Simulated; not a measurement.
# Li₂S(110) seen layer by layer

A slab of Li₂S (space group Fm3̄m) with (110) faces, 8 atomic planes thick (a = 5.689 Å and b = 4.023 Å in the plane). Dots are coloured by the share of each state in the outer layers of the two faces and the vacuum beyond; lines join the levels by number. Computed with PBE (a plane-wave cutoff of 420 eV and 6 × 8 × 1 k-points). Zero is the highest filled state on the path.

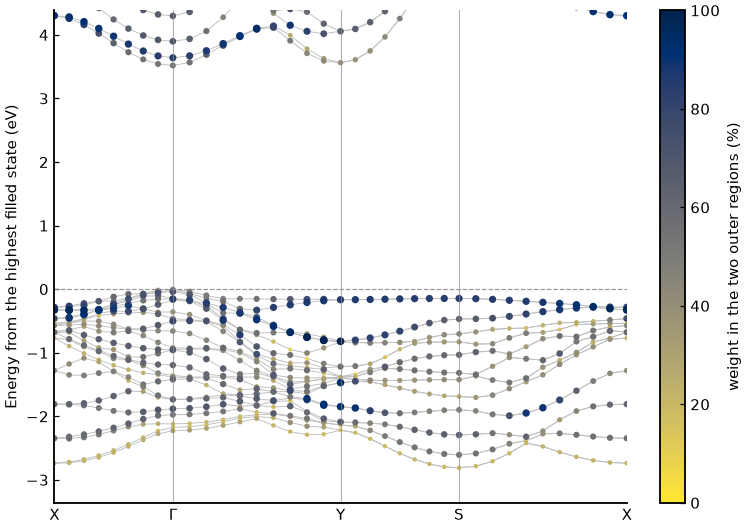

## Exercises

1. Which states would you call surface states, and how can you tell?
2. Why are there so many separate lines?

## Answers

1. Those with their weight in the outer layers and next to none in the middle, such as the level at −0.82 eV at Y. With only 8 planes, though, a film level with a node in the middle can look much the same.
2. The slab is 8 atomic planes thick, so each bulk band appears as a bundle of standing waves across the film.

Levels at the labelled points that keep to the outer layers:

| point | energy (eV) | weight in the two outer regions (%) | weight in the middle region (%) |
| --- | --- | --- | --- |
| Y | −0.82 | 100 | 0 |
| X | −0.33 | 98 | 0 |
| Y | −1.47 | 93 | 2 |

For comparison, half of all levels shown have more than 52 % of their weight in the outer regions and more than 36 % in the middle one. In a film of 8 planes other surface states can reach the middle too and so miss this list.

Spin–orbit coupling is left out.

Run time: 2.1 min on 2 threads of Arm Neoverse V1, shared host (SCF, states at listed k-points, fields at the nuclei and DOS, PBE, Li2S, 24 atoms, k-mesh 6×8×1, cutoff 420 eV).
